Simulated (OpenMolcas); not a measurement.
Run report: Cu²⁺, multiconfigurational calculation

Cu²⁺, among 6 point charges of −1 e at 1.69 Å, tetragonal octahedron (D4h), axial distortion 1.12, whose field is part of the energies. Computed at this level: state-averaged SS-CASPT2, IPEA shift 0.25, imaginary shift 0.1 hartree, closed shells 3s 3p correlated, active space 9 electrons in the shell 3d, basis ANO-RCC-VTZP, DKH2 scalar Hamiltonian, spin-orbit coupling by RASSI with atomic mean-field integrals (OpenMolcas).

**The input**
```
&GATEWAY
Coord
1

Cu 0.0 0.0 0.0
Basis=ANO-RCC-VTZP
Group=XYZ
NoMove
AngMom=0.0 0.0 0.0
AMFI
XField
3 Angstrom 0
1.690000 0.000000 0.000000 -1.000000
0.000000 1.690000 0.000000 -1.000000
0.000000 0.000000 1.892800 -1.000000
&SEWARD
&RASSCF
FileOrb=start.orb
Symmetry=1
Spin=2
nActEl=9 0 0
Inactive=3 6
Ras2=5 0
CIRoot=5 5 1
SDav=5
CIMx=300
Iter=120 100
PrWF=0.3
OrbListing=Nothing
MaxOrb=0
>>> COPY $Project.JobIph JOB001
&RASSI
NrOfJobIphs=1 5
1 2 3 4 5
IphNames
JOB001
EJob
SpinOrbit
DIPRint=1.0
SOCoupling=1000.0
Subsets=2
Property=9
'ANGMOM' 1 'ANGMOM' 2 'ANGMOM' 3 'MLTPL  1' 1 'MLTPL  1' 2 'MLTPL  1' 3
'AMFI' 1 'AMFI' 2 'AMFI' 3
SOProperty=3
'ANGMOM' 1 'ANGMOM' 2 'ANGMOM' 3
>>> COPY JOB001 $Project.JobIph
&CASPT2
Multistate=5 1 2 3 4 5
NoMult
Frozen=2 3
IPEA=0.25
Imaginary=0.1
MaxIter=60
WThr=0.0 0.3 0.05
PrWF=0.5
NoMix
```

The file start.orb holds starting orbitals from an earlier step. A driver script formed the levels outside the program, from RASSI's spin-orbit matrix and the CASPT2 energies (for multi-state variants, the effective Hamiltonian), averaged over the components of each term or state. The log and the time are those of the CASPT2 step.

Hardware: 1 CPU thread, shared host.

**Output (extracts)**
```
--- CASPT2 ---
Orbital specifications:
      -----------------------

      Symmetry species                           1   2
                                                ag  au
      Frozen orbitals                            2   3
      Inactive orbitals                          1   3
      Active orbitals                            5   0
      Secondary orbitals                        22  23
      Deleted orbitals                           0   0
      Number of basis functions                 30  29
Type of calculation                        SS-CASPT2
      Fock operator                              state-specific
      IPEA shift                                 0.25
      Real shift                                 0.00
      Imaginary shift                            0.10
      The input orbitals will be transformed to quasi-canonical
Reference energy:       -1655.8825969879
      E2 (Non-variational):      -0.7236324291
      Shift correction:          -0.0001171918
      E2 (Variational):          -0.7237496209
      Total energy:           -1656.6063466088
      Residual norm:              0.0000005956
      Reference weight:           0.93082
      Contributions to the CASPT2 correlation energy
      Active & Virtual Only:         -0.3547426492
      One Inactive Excited:          -0.2838058962
      Two Inactive Excited:          -0.0850838838
Reference energy:       -1655.8702193011
      E2 (Non-variational):      -0.7226383245
      Shift correction:          -0.0001171631
      E2 (Variational):          -0.7227554875
      Total energy:           -1656.5929747886
      Residual norm:              0.0000008345
      Reference weight:           0.93106
      Contributions to the CASPT2 correlation energy
      Active & Virtual Only:         -0.3540433095
      One Inactive Excited:          -0.2834483157
      Two Inactive Excited:          -0.0851466992
::    CASPT2 Root  1     Total energy:  -1656.60634661
::    CASPT2 Root  2     Total energy:  -1656.59297479
::    CASPT2 Root  3     Total energy:  -1656.58975895
::    CASPT2 Root  4     Total energy:  -1656.58277299
::    CASPT2 Root  5     Total energy:  -1656.58277299
```

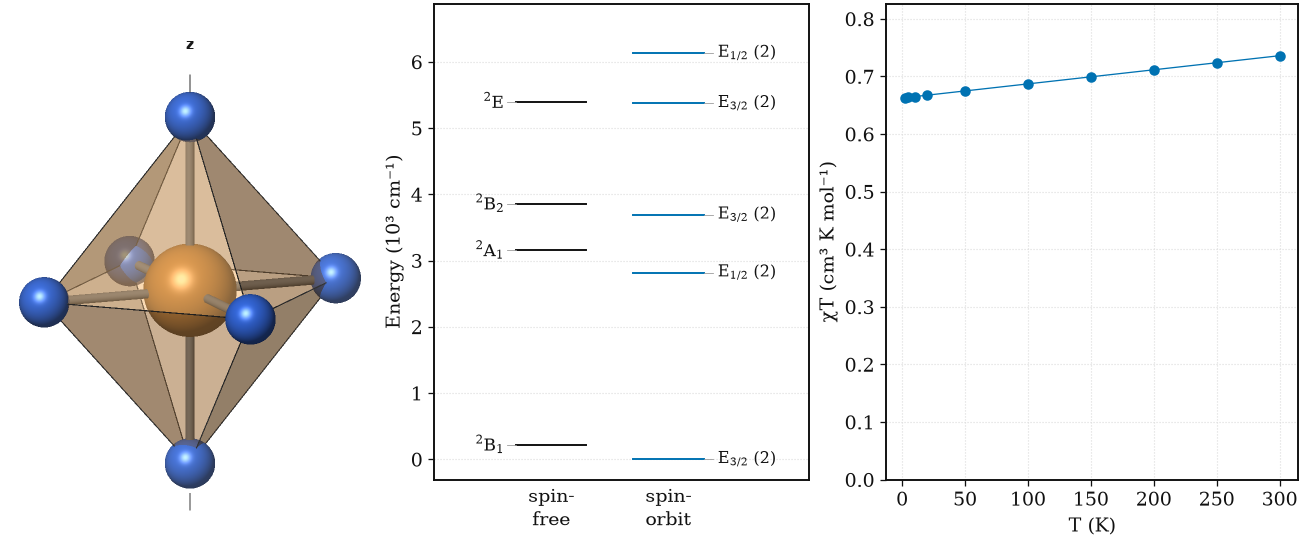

Fig. 1: Cu²⁺ (3d⁹) among 6 point charges of −1 e at 1.69 Å, arranged as: tetragonal octahedron (D4h), axial distortion 1.12, with its levels and susceptibility. Labels give the representation in O, Td, D4 or D3 as the site allows (double group for half-integer spin) where it could be assigned and, in brackets, the degeneracy; spin-free states, where drawn, share the zero of the spin-orbit levels. Powder susceptibility by Van Vleck's formula. The ground level is E₃/₂, a Kramers doublet, 100 % from states of spin multiplicity 2. Its principal g values are 2.14, 2.14 and 3.47. The next level lies at 2,820 cm⁻¹ (E₁/₂). The lowest spin-free state is ²B₁, from the free-ion D term; of the same spin there follow at 2,930 cm⁻¹ (²A₁), 3,640 cm⁻¹ (²B₂) and 5,170 cm⁻¹ (²E) above it. χT is 0.663 cm³ K mol⁻¹ at 2 K and 0.736 at 300 K, an effective moment of 2.43 μB.

**Summary**

- outcome: converged
- energy of the lowest spin-free term: −1656.60635 hartree
- energy of the lowest spin-orbit level: −1656.60734 hartree
- CASPT2 correlation energy: −0.7237 hartree
- largest spread among components of a term: 0.0 cm⁻¹
- lowest reference weight: 0.931
- wall time: 0.82 s

**Remarks**

To bear in mind: point charges lack covalency, field too small at true ligand charges.
